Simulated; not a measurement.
# Sb (R-3m, 2 atoms in the cell): energy less the reference against strain, fitted and tested on a withheld row

System: Sb (R-3m, 2 atoms in the cell), 2 Sb in the cell. From the study “Sb (R-3m, 2 atoms in the cell) under uniaxial strain along c”.

Method: DFT LDA, scalar-relativistic, plane waves, PAW; PAW set soft_1. Settings shared by all rows: cutoff 420 eV, 12×12×12 k-mesh. Spin-orbit coupling is left out, which can matter for the heavy elements here. The PAW files were made for PBE; the program adapts parts of them to the functional of the run, but their partial waves stay those of PBE, an approximation that was not tested in this session. Only the zone centre was solved, so an instability at another wavevector cannot show here.

Stress is positive in compression; energies are extrapolated to zero smearing, and E0 is that at rest; the edges not held and the atoms are relaxed in each cell; all runs use 12×12×12 k points and Methfessel-Paxton smearing of 0.2 eV.

Computed values, one withheld:

| strain (%) | energy less the reference (meV/atom) |
| --- | --- |
| -4 | 7.080 |
| -3 | 3.956 |
| -2 | 1.750 |
| -1 | ? |
| 0 | 0.000 |
| 1 | 0.401 |
| 2 | 1.573 |
| 3 | 3.426 |
| 4 | 5.882 |

Choose a law, fit it, and give the withheld energy less the reference (strain = -1 %).

**Law.** Counted from rest, the energy starts with the square of the strain, and a cubic term holds the first anharmonic part. In symbols, E = c2 x² + c3 x³, x in %, with energy less the reference in meV/atom.

**Fit.** Least squares on 7 rows gives c2 = 0.40669 and c3 = -0.0094492.

| strain (%) | computed | fit | computed − fit |
| --- | --- | --- | --- |
| -4 | 7.080 | 7.1118 | -0.0318 |
| -3 | 3.956 | 3.9153 | 0.0407 |
| -2 | 1.750 | 1.7024 | 0.0476 |
| 1 | 0.401 | 0.3972 | 0.0038 |
| 2 | 1.573 | 1.5512 | 0.0218 |
| 3 | 3.426 | 3.4051 | 0.0209 |
| 4 | 5.882 | 5.9023 | -0.0203 |

The cubic term is negative, so stretching costs less than compression of the same size.

**Prediction.** At strain = -1 % the law predicts 0.4161 meV/atom. The computed value is 0.438 meV/atom, 0.0219 above the prediction. The row lies between fitted rows, so this is an interpolation. The miss is smaller than the rms residual of the fit, 0.0299.

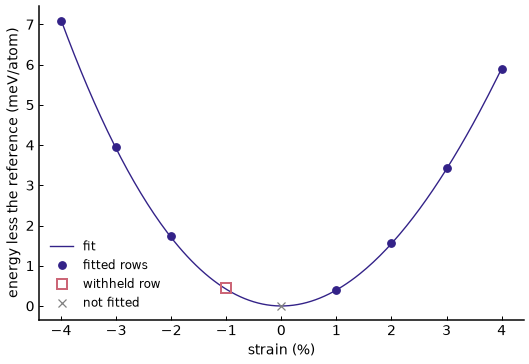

The rows, the fitted law and the withheld row.

Wall times in the study that this comes from, which may hold more runs than are used here (LDA, Sb, 2 atoms, k-mesh 12×12×12, cutoff 420 eV), all on 4 threads of Intel Xeon at 2.50GHz (Skylake/Cascade Lake), shared host:

| run | runs | wall time |
| --- | --- | --- |
| cell relaxation | 10 | 25 to 93 s each |
| DFPT phonons | 9 | 69 to 91 s each |

[Hosts, paths, dates, database ids (printed as entryN), source tags and the programs' standing remarks are cut or masked in the printed files.]
